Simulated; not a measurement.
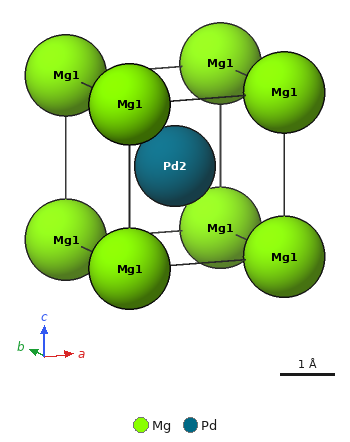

The structure (spheres-only view of the cell of the calculation, seen at an oblique angle; atoms are numbered from 1 in the order of the input).

# Run report: MgPd, elastic-constant calculation

System: MgPd (Pm-3m, 2 atoms in the cell).
Method: DFT, PBEsol, PAW with the program's default frozen-core files, scalar-relativistic; elastic constants from stresses of strained cells, no spin polarisation.

The structure derives from an entry of the Crystallography Open Database. It belongs to a series of runs on one base structure; here: under 2 GPa. Figures and captions count atoms from 1; the log counts them from 0 in places.

**What the program printed**
```
Engine: dft, aarch64-unknown-linux-gnu
Pseudopotentials: kind: paw
Pseudopotential: Mg, paw, valence charge 10, recommended cutoff 420 eV (normal), Mg.paw
Pseudopotential: Pd, paw, valence charge 18, recommended cutoff 420 eV (normal), Pd.paw
Functional definition: PBEsol
  exchange = pbesol_x
  correlation = pbesol_c
Crystal: 2 atoms, lattice volume = 30.473 Å³
Basis set: ecut = 420 eV, 619 PW (Γ), exchange–correlation on 48×48×48 points (8 copies of the dense FFT grid, shifted against one another)
Bands: 18, of which v1, the nominal top of the filled ones, is band 14 counted from 1 (13 counted from 0)
Symmetry: 48 space group operations
Space group: Pm-3m (ITA 221), of the structure as read, at distance tolerance 3.1e-5 Å
k-points: 165 of 4096
Non-local potential: Mg, projectors of the file, l = 0: 3, l = 1: 2, l = 2: 1
Non-local potential: Pd, projectors of the file, l = 0: 2, l = 1: 2, l = 2: 2, l = 3: 1
PAW form: soft (Blöchl's): semilocal exchange-correlation on the pseudo side does not see the compensation charge
PAW frozen core: Mg, regenerated for the run's functional, and the local potential with it (the file was generated under x = pbe(κ = 0.804, μ = 0.2195149727645171), c = pbe(β = 0.06672455060314922))
PAW frozen core: Pd, regenerated for the run's functional, and the local potential with it (the file was generated under x = pbe(κ = 0.804, μ = 0.2195149727645171), c = pbe(β = 0.06672455060314922))
PAW one-centre angular grid: Mg, 110 points (default); XC on 64 Gauss nodes
PAW one-centre angular grid: Pd, 590 points (default); XC on 64 Gauss nodes
Initial density: superposition of atomic densities (neutral atoms: chi_scale 0, normalization atom), corrected by the library's trained network
Initial wavefunctions: pseudopotential atomic-orbital guess
Functional: x = pbesol(κ = 0.804, μ = 0.12345679012345678), c = pbesol(β = 0.046)
SCF iter   1: F=—  HF=-8820.109009 eV  |F-HF|=—  |Δ(HF+E_count)|=         —  Δρ=8.99e-3  dr2=2.54e-2  ethr=1.77e-3  ⟨swp⟩=5.1  Hψ=14108  notcnv=0
preconditioner: auto → none  [metal: Δε(μ)=0.020 eV  Ē_g=9.472 eV  σ=0.080 eV  W_gap=0.06  n_scr=6 (ndim 8)  ℏωp=23.3 eV  f_vac=0.000  D(μ)=0.75/eV (n_scr^D=6)  sad-step TF]
SCF iter   2: F=—  HF=-8820.104846 eV  |F-HF|=—  |Δ(HF+E_count)|=   4.16e-3  Δρ=4.44e-3  dr2=7.03e-3  ethr=9.08e-5  ⟨swp⟩=1.0  Hψ=4327  notcnv=0
SCF iter   3: F=—  HF=-8820.103346 eV  |F-HF|=—  |Δ(HF+E_count)|=   1.50e-3  Δρ=4.18e-4  dr2=4.68e-5  ethr=2.51e-5  ⟨swp⟩=2.0  Hψ=3558  notcnv=0
SCF iter   4: F=—  HF=-8820.103331 eV  |F-HF|=—  |Δ(HF+E_count)|=   1.46e-5  Δρ=5.78e-5  dr2=4.87e-7  ethr=1.67e-7  ⟨swp⟩=2.4  Hψ=4352  notcnv=0
SCF iter   5: F=—  HF=-8820.103334 eV  |F-HF|=—  |Δ(HF+E_count)|=   3.34e-6  Δρ=1.62e-5  dr2=5.21e-8  ethr=1.74e-9  ⟨swp⟩=2.0  Hψ=5152  notcnv=0
SCF iter   6: F=—  HF=-8820.103334 eV  |F-HF|=—  |Δ(HF+E_count)|=   4.93e-9  Δρ=1.33e-6  dr2=2.50e-10  ethr=1.86e-10  ⟨swp⟩=2.6  Hψ=4834  notcnv=0
SCF iter   7: F=—  HF=-8820.103334 eV  |F-HF|=—  |Δ(HF+E_count)|=  7.64e-11  Δρ=9.76e-8  dr2=7.84e-13  ethr=8.95e-13 (applied; sched 1.00e-12)  ⟨swp⟩=2.4  Hψ=4949  notcnv=0
SCF iter   8: F=-8820.103334 eV  HF=-8820.103334 eV  |F-HF|=1.82e-12  |Δ(HF+E_count)|=    0.00e0  Δρ=6.19e-9  dr2=3.17e-15  ethr=1.00e-12  ⟨swp⟩=4.2  Hψ=9760  notcnv=0
SCF 1 converged in 8 iterations: F = -8820.103334 eV  dr2 = 3.17e-15
  greatest PAW one-centre occupation: 1.000 electrons in one spin orbital (limit 2), on the Mg atom at site 0 (counted from 0), in its partial waves of l = 0
Crystal: 2 atoms, lattice volume = 30.320 Å³
Basis set: ecut = 420 eV, 611 PW (Γ), exchange–correlation on 48×48×48 points (8 copies of the dense FFT grid, shifted against one another)
Symmetry: 16 space group operations
k-points: 405 of 4096
Initial density: handed on by an earlier stage of this run
Initial wavefunctions: those handed on with the density
iter 1 solved again at ethr=2.57e-6 eV; its pass at ethr=3.10e-3 eV (dr2=7.19e-4 eV) is discarded
SCF iter   1: F=—  HF=-8820.101339 eV  |F-HF|=—  |Δ(HF+E_count)|=         —  Δρ=1.32e-3  dr2=6.63e-4  ethr=2.57e-6  ⟨swp⟩=2.2  Hψ=39155  notcnv=0  defer=4
preconditioner: auto → none  [metal: Δε(μ)=0.003 eV  Ē_g=9.551 eV  σ=0.080 eV  W_gap=0.01  n_scr=6 (ndim 8)  ℏωp=23.4 eV  f_vac=0.000  D(μ)=0.74/eV (n_scr^D=6)]
SCF iter   2: F=—  HF=-8820.101208 eV  |F-HF|=—  |Δ(HF+E_count)|=   1.32e-4  Δρ=4.09e-4  dr2=4.60e-5  ethr=2.37e-6  ⟨swp⟩=2.0  Hψ=8486  notcnv=0  defer=4
SCF iter   3: F=—  HF=-8820.101190 eV  |F-HF|=—  |Δ(HF+E_count)|=   1.74e-5  Δρ=1.17e-4  dr2=4.79e-6  ethr=1.64e-7  ⟨swp⟩=2.0  Hψ=11035  notcnv=0  defer=4
SCF iter   4: F=—  HF=-8820.101191 eV  |F-HF|=—  |Δ(HF+E_count)|=   4.30e-7  Δρ=1.63e-5  dr2=2.65e-8  ethr=1.71e-8  ⟨swp⟩=2.0  Hψ=8753  notcnv=0  defer=4
SCF iter   5: F=—  HF=-8820.101190 eV  |F-HF|=—  |Δ(HF+E_count)|=   8.37e-7  Δρ=2.26e-6  dr2=5.48e-10  ethr=9.46e-11  ⟨swp⟩=2.1  Hψ=10929  notcnv=0  defer=4
SCF iter   6: F=—  HF=-8820.101190 eV  |F-HF|=—  |Δ(HF+E_count)|=  9.46e-11  Δρ=2.14e-7  dr2=4.84e-12  ethr=1.96e-12  ⟨swp⟩=2.2  Hψ=11778  notcnv=0  defer=4
SCF iter   7: F=-8820.101190 eV  HF=-8820.101190 eV  |F-HF|=3.64e-12  |Δ(HF+E_count)|=  5.46e-12  Δρ=2.84e-8  dr2=7.81e-14  ethr=1.00e-12  ⟨swp⟩=2.9  Hψ=30097  notcnv=0
SCF 2 converged in 7 iterations: F = -8820.101190 eV  dr2 = 7.81e-14
Crystal: 2 atoms, lattice volume = 30.625 Å³
iter 1 solved again at ethr=7.71e-10 eV; its pass at ethr=3.10e-3 eV (dr2=2.16e-7 eV) is discarded
SCF iter   1: F=—  HF=-8820.104981 eV  |F-HF|=—  |Δ(HF+E_count)|=         —  Δρ=1.71e-4  dr2=2.17e-7  ethr=7.71e-10  ⟨swp⟩=2.1  Hψ=38498  notcnv=0  defer=3
preconditioner: auto → none  [metal: Δε(μ)=0.015 eV  Ē_g=9.487 eV  σ=0.080 eV  W_gap=0.05  n_scr=6 (ndim 8)  ℏωp=23.2 eV  f_vac=0.000  D(μ)=0.75/eV (n_scr^D=6)]
SCF iter   2: F=—  HF=-8820.104978 eV  |F-HF|=—  |Δ(HF+E_count)|=   3.24e-6  Δρ=8.56e-5  dr2=5.08e-8  ethr=7.71e-10  ⟨swp⟩=1.0  Hψ=7283  notcnv=0  defer=3
SCF iter   3: F=—  HF=-8820.104978 eV  |F-HF|=—  |Δ(HF+E_count)|=   2.40e-7  Δρ=2.72e-6  dr2=6.32e-10  ethr=1.81e-10  ⟨swp⟩=1.0  Hψ=7286  notcnv=0  defer=3
SCF iter   4: F=—  HF=-8820.104978 eV  |F-HF|=—  |Δ(HF+E_count)|=  6.55e-11  Δρ=2.88e-7  dr2=1.32e-11  ethr=2.26e-12  ⟨swp⟩=3.0  Hψ=13085  notcnv=0  defer=3
SCF iter   5: F=—  HF=-8820.104978 eV  |F-HF|=—  |Δ(HF+E_count)|=  1.82e-12  Δρ=6.32e-8  dr2=3.44e-13  ethr=4.72e-14 (applied; sched 1.00e-12)  ⟨swp⟩=2.8  Hψ=12643  notcnv=0  defer=7
SCF iter   6: F=-8820.104978 eV  HF=-8820.104978 eV  |F-HF|=1.82e-12  |Δ(HF+E_count)|=  1.82e-12  Δρ=7.86e-9  dr2=7.04e-15  ethr=1.00e-12  ⟨swp⟩=4.0  Hψ=22723  notcnv=0
SCF 3 converged in 6 iterations: F = -8820.104978 eV  dr2 = 7.04e-15
Crystal: 2 atoms, lattice volume = 30.472 Å³
Symmetry: 8 space group operations
k-points: 657 of 4096
iter 1 solved again at ethr=1.43e-7 eV; its pass at ethr=3.10e-3 eV (dr2=4.01e-5 eV) is discarded
SCF iter   1: F=—  HF=-8820.103166 eV  |F-HF|=—  |Δ(HF+E_count)|=         —  Δρ=2.29e-4  dr2=5.83e-6  ethr=1.43e-7  ⟨swp⟩=2.0  Hψ=63171  notcnv=0  defer=7
preconditioner: auto → none  [metal: Δε(μ)=0.029 eV  Ē_g=9.527 eV  σ=0.080 eV  W_gap=0.09  n_scr=6 (ndim 8)  ℏωp=23.3 eV  f_vac=0.000  D(μ)=0.75/eV (n_scr^D=6)]
SCF iter   2: F=—  HF=-8820.103164 eV  |F-HF|=—  |Δ(HF+E_count)|=   2.72e-6  Δρ=9.69e-5  dr2=8.45e-7  ethr=2.08e-8  ⟨swp⟩=2.3  Hψ=20617  notcnv=0  defer=7
SCF iter   3: F=—  HF=-8820.103161 eV  |F-HF|=—  |Δ(HF+E_count)|=   2.48e-6  Δρ=1.42e-5  dr2=1.13e-8  ethr=3.02e-9  ⟨swp⟩=2.1  Hψ=16567  notcnv=0  defer=7
SCF iter   4: F=—  HF=-8820.103161 eV  |F-HF|=—  |Δ(HF+E_count)|=   4.11e-9  Δρ=8.91e-7  dr2=2.17e-10  ethr=4.04e-11  ⟨swp⟩=1.5  Hψ=12845  notcnv=0  defer=7
SCF iter   5: F=—  HF=-8820.103161 eV  |F-HF|=—  |Δ(HF+E_count)|=  4.18e-11  Δρ=1.49e-7  dr2=1.91e-12  ethr=7.74e-13 (applied; sched 1.00e-12)  ⟨swp⟩=2.0  Hψ=15479  notcnv=0  defer=7
SCF iter   6: F=—  HF=-8820.103161 eV  |F-HF|=—  |Δ(HF+E_count)|=  1.82e-12  Δρ=3.58e-8  dr2=1.20e-13  ethr=1.00e-12  ⟨swp⟩=4.7  Hψ=39667  notcnv=0
SCF iter   7: F=-8820.103161 eV  HF=-8820.103161 eV  |F-HF|=1.82e-12  |Δ(HF+E_count)|=    0.00e0  Δρ=4.37e-9  dr2=2.64e-15  ethr=1.00e-12  ⟨swp⟩=4.0  Hψ=36132  notcnv=0
SCF 4 converged in 7 iterations: F = -8820.103161 eV  dr2 = 2.64e-15
iter 1 solved again at ethr=2.91e-10 eV; its pass at ethr=3.10e-3 eV (dr2=8.16e-8 eV) is discarded
SCF iter   1: F=—  HF=-8820.103164 eV  |F-HF|=—  |Δ(HF+E_count)|=         —  Δρ=1.10e-4  dr2=8.07e-8  ethr=2.91e-10  ⟨swp⟩=2.2  Hψ=62418  notcnv=0  defer=6
SCF iter   2: F=—  HF=-8820.103161 eV  |F-HF|=—  |Δ(HF+E_count)|=   2.66e-6  Δρ=5.51e-5  dr2=1.97e-8  ethr=2.88e-10  ⟨swp⟩=1.0  Hψ=11832  notcnv=0  defer=6
SCF iter   3: F=—  HF=-8820.103161 eV  |F-HF|=—  |Δ(HF+E_count)|=   4.73e-8  Δρ=1.11e-6  dr2=1.11e-10  ethr=7.04e-11  ⟨swp⟩=1.0  Hψ=11832  notcnv=0  defer=6
SCF iter   4: F=—  HF=-8820.103161 eV  |F-HF|=—  |Δ(HF+E_count)|=  8.19e-11  Δρ=1.26e-7  dr2=2.27e-12  ethr=3.96e-13 (applied; sched 1.00e-12)  ⟨swp⟩=2.0  Hψ=20420  notcnv=0  defer=8
SCF iter   5: F=—  HF=-8820.103161 eV  |F-HF|=—  |Δ(HF+E_count)|=  1.82e-12  Δρ=4.17e-8  dr2=1.68e-13  ethr=1.00e-12  ⟨swp⟩=4.5  Hψ=41784  notcnv=0
SCF iter   6: F=-8820.103161 eV  HF=-8820.103161 eV  |F-HF|=5.46e-12  |Δ(HF+E_count)|=  1.82e-12  Δρ=8.08e-9  dr2=7.94e-15  ethr=1.00e-12  ⟨swp⟩=4.0  Hψ=35849  notcnv=0
SCF 5 converged in 6 iterations: F = -8820.103161 eV  dr2 = 7.94e-15
SCF converged after 8 iterations
Free energy (F): -8820.103334 eV
Harris-Foulkes:  -8820.103334 eV  (|F-HF|=1.82e-12)
Internal energy: -8820.087455 eV  (E = F + TS)
E sigma→0 (E₀):  -8820.095395 eV
Entropy (-TS):   -0.015879 eV (-7.940 meV/atom)
Fermi energy:    14.206489 eV
--- Per-component energies (eV) ---
  E_band       = -510.433750
  E_kinetic    = 593.085462
  E_local      = -3440.172456  (includes V_loc(G=0)·N_el)
  E_nonlocal   = 314.835384
  E_hartree    = 1314.217849
  E_xc         = -197.958436
  E_vxc        = -250.477955  (∫ρ·V_xc dr)
  E_paw        = -3965.946562  (= ΣΔE_a)
  E_vpaw       = -356.140090  (= ΣTr[D̂ρ^β])
  E_aug_tail   = 0.000206  (compensation charges beyond the density's cutoff)
  E_ewald      = -3438.510289
  E_core_change = 0.361386  (= ΣΔE_core)
  E_smearing   = -0.015879  (= −TS)
  E_closure    = -0.000000  (closes the sum)
  Σ components = -8820.103334   (vs F -8820.103334, Δ=0.00e0)
--- Forces (eV/Å), atoms counted from 1 ---
  atom   1  Mg    -0.00000000     0.00000000     0.00000000
  atom   2  Pd     0.00000000     0.00000000     0.00000000
  max |Σ_I F_I| component: 5.94e-29 eV/Å
--- Stress (GPa, compression-positive) ---
        1.987474       0.000000       0.000000
       -0.000000       1.987474       0.000000
       -0.000000       0.000000       1.987474
  P = ⅓ Tr σ = 1.9875 GPa (19.875 kbar)
--- Band table (eV; the first three rows and the last of 165) ---
  k-point 0: bands = ["-70.2871", "-60.3869", "-36.0274", "-36.0274", "-36.0274", "-27.3242", "-27.3242", "-27.3242", "6.3182", "9.9362", "9.9362", "12.0508", "12.0508", "12.0508", "21.3435", "21.3435", "21.3435", "24.1725"]
  k-point 1: bands = ["-70.2870", "-60.3869", "-36.0295", "-36.0272", "-36.0272", "-27.3251", "-27.3241", "-27.3241", "6.3854", "9.9499", "9.9656", "12.0156", "12.0156", "12.0548", "20.7320", "21.4362", "21.4362", "24.1172"]
  k-point 2: bands = ["-70.2867", "-60.3867", "-36.0354", "-36.0267", "-36.0267", "-27.3279", "-27.3241", "-27.3241", "6.5840", "9.9894", "10.0500", "11.9175", "11.9175", "12.0661", "19.5327", "21.7049", "21.7049", "23.9591"]
  k-point 164: bands = ["-70.2779", "-60.3827", "-36.0716", "-36.0716", "-36.0716", "-27.3452", "-27.3452", "-27.3452", "9.7767", "9.7767", "9.7767", "12.8383", "12.8383", "17.5922", "17.5922", "17.5922", "20.7154", "21.5131"]
--- Elastic constants: 2 strain directions × 2 members + reference (group order 48) ---
  dense FFT box of the reference and of every strained cell: 24×24×24
  strains applied: 11, 23; error gains: componentwise 1.00 (the most a stress slope's error grows in a printed constant), spectral 1.73 (1 for all six strains in a standard setting)
  C = ∂σ_k/∂η_j (tension-positive GPa; Voigt order 11 22 33 23 13 12):
       105.493    117.242    117.242     -0.000     -0.000     -0.000
       117.242    105.493    117.242     -0.000     -0.000     -0.000
       117.242    117.242    105.493     -0.000     -0.000     -0.000
        -0.000     -0.000     -0.000     71.969      0.000      0.000
         0.000      0.000     -0.000      0.000     71.969      0.000
        -0.000     -0.000     -0.000      0.000      0.000     71.969
  reference stress σ⁰ (GPa):     -1.987     -1.987     -1.987     -0.000      0.000      0.000
  C* (energy form; C + prestress term) asymmetry max|C*_kj − C*_jk| = 2.842e-14 GPa — a small one proves nothing (zero by symmetry where the batch's group is 432, −43m or m−3m); a large one is finite-difference/SCF noise where every solve meets its electron count
  moduli (Voigt/Reuss/Hill, GPa): K = 113.33/113.33/113.33   G = 40.83/-16.74/12.05   E = 34.91   ν = 0.449
  mechanically stable: NO (min eigenvalue of sym C = -11.75 GPa)
  strain η (Voigt 11):  stress-route row diagonal C_11 = 105.49 GPa, energy-path curvature d²(F+E_count+ΔE)/dδ²/Ω₀ = 105.36 GPa
         δ    σ_11 (GPa)             F (eV)   n_scf  n_hpsi   n_pw
    -5.000e-3      -2.5279       -8820.1011899       7  126413    624   relax 0 steps, max|allowed force component| 6.02e-30 eV/Å
     5.000e-3      -1.4730       -8820.1049779       6  107690    624   relax 0 steps, max|allowed force component| 2.52e-29 eV/Å
  strain η (Voigt 23):  stress-route row diagonal C_44 = 71.97 GPa, energy-path curvature d²(F+E_count+ΔE)/dδ²/Ω₀ = 73.01 GPa
         δ    σ_23 (GPa)             F (eV)   n_scf  n_hpsi   n_pw
    -5.000e-3      -0.3598       -8820.1031611       7  214534    624   relax 0 steps, max|allowed force component| 5.13e-29 eV/Å
     5.000e-3       0.3598       -8820.1031611       6  194167    624   relax 0 steps, max|allowed force component| 4.93e-32 eV/Å
```

**File elastic.tsv**
```
# convention: tension-positive GPa; Voigt order 11 22 33 23 13 12; engineering shear strains; stresses and constants hold the Pulay correction, whose part of sigma0, of c and of each member's stress the lines and columns named pulay_correction_..._gpa give (of
# sigma0_gpa = -1.9874740255e0 -1.9874740255e0 -1.9874740255e0 -0.0000000000e0 1.3896667098e-16 9.2644447322e-17
# pulay_correction_sigma0_gpa = -2.3970072153e-2 -2.3970072153e-2 -2.3970072153e-2 -0.0000000000e0 -2.2618273272e-20 4.5236546544e-20
# c_energy_asymmetry_gpa = 2.8421709430e-14
# group_order = 48
# error_gain_componentwise = 1.0000000000e0	error_gain_spectral = 1.7320508076e0
# k_voigt_gpa = 1.1332563071e2	k_reuss_gpa = 1.1332563071e2	k_hill_gpa = 1.1332563071e2
# g_voigt_gpa = 4.0831385475e1	g_reuss_gpa = -1.6735209860e1	g_hill_gpa = 1.2048087808e1
# youngs_gpa = 3.4907222633e1	poisson = 4.4866235994e-1
# min_eigenvalue_gpa = -1.1748944751e1	stable = false
# k	c_k1_gpa	c_k2_gpa	c_k3_gpa	c_k4_gpa	c_k5_gpa	c_k6_gpa	c_energy_k1_gpa	c_energy_k2_gpa	c_energy_k3_gpa	c_energy_k4_gpa	c_energy_k5_gpa	c_energy_k6_gpa	pulay_correction_c_k1_gpa	pulay_correction_c_k2_gpa	pulay_correction_c_k3_gpa	pulay_correction_c_k4_gpa	pu
```

This output came from the following input.

**Input**
```yaml
crystal:
  lattice:
    - [3.12346174809, 0.0, 0.0]
    - [0.0, 3.12346174809, 0.0]
    - [0.0, 0.0, 3.12346174809]
  atoms:
    - { symbol: Mg, position: [0.0, 0.0, 0.0] }
    - { symbol: Pd, position: [0.5, 0.5, 0.5] }
kpoints:
  mp_grid: { grid: [16, 16, 16] }
scf:
  occupations: { method: fermi_dirac, width: 0.08 }
hamiltonian:
  xc: pbesol
  pseudopotentials: { kind: paw }
elastic:
  mode: relaxed_ion
  stencil: two_point
  amplitude: 0.005
```

Launch command:
```bash
dft run input.yaml --threads 1 --pin off --max-ram 3072MiB --backend cpu --events-out ev --progress --plain --runs-dir out
```

**Summary**

```csv
quantity,value
outcome,converged
space group (tolerance 0.01 Å),Pm-3m (221)
electrons treated,28
free energy,−8820.1033 eV
Fermi energy,14.206 eV
pressure,1.99 GPa
largest force (length of the vector),under 0.001 eV/Å
hardware,"1 thread of Arm Neoverse V1, 24 GiB of memory available, shared host"
wall time,62 s
peak memory,0.56 GiB
```
